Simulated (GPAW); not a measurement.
# X-ray absorption near the Li K edge of LiAl₃: what the core hole does

LiAl₃, cubic, space group Pm3̄m (No. 221), a = 3.996 Å. Nearest to the absorbing atom are 12 Al at 2.83 Å. The Li K edge was computed with LDA in GPAW, from dipole transitions into the empty bands. The lines are broadened by a Gaussian of 0.9 eV full width that widens to 3.5 eV at 25 eV.

Both curves are for the same site and scaled to the same mean over the first 18 eV, so a change of the whole doesn't show. Each counts energy from its own Fermi level.

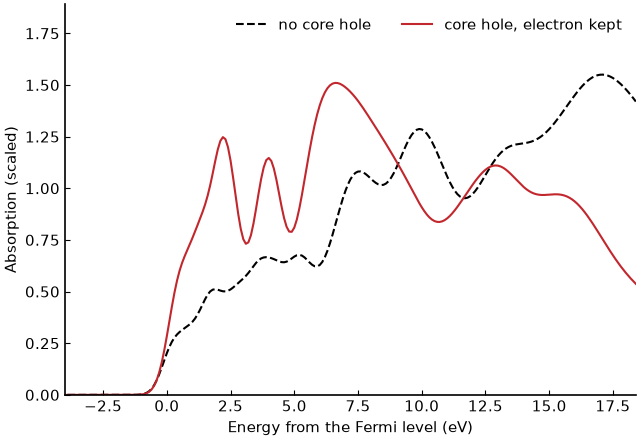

With the hole, the first 6 eV of the scaled curve hold 1.7 times the weight that they hold without it. Point by point the curves differ by up to 57 % of the greatest height. A core hole attracts the excited electron and pulls the empty states of its atom down. The cell is small for a core hole: its images are 6.9 Å away. The structure is taken as given: this run doesn't tell whether it is the form that the compound takes at room conditions.

Run times and hardware (GPAW, LDA, LiAl3, cutoff 500 eV), all on 4 MPI ranks of Arm Neoverse V2, shared host:

| run | atoms | k-mesh | spectrum's k-mesh | empty bands | core hole | wall time |
| --- | --- | --- | --- | --- | --- | --- |
| SCF | 4 | 6×6×6 | – | – | – | 3.3 s |
| core-level spectrum | 4 | 9×9×9 | 8×8×8 | 41 | – | 12 s |
| core-level spectrum | 16 | 5×5×5 | 6×6×6 | 154 | XCH | 2.3 min |
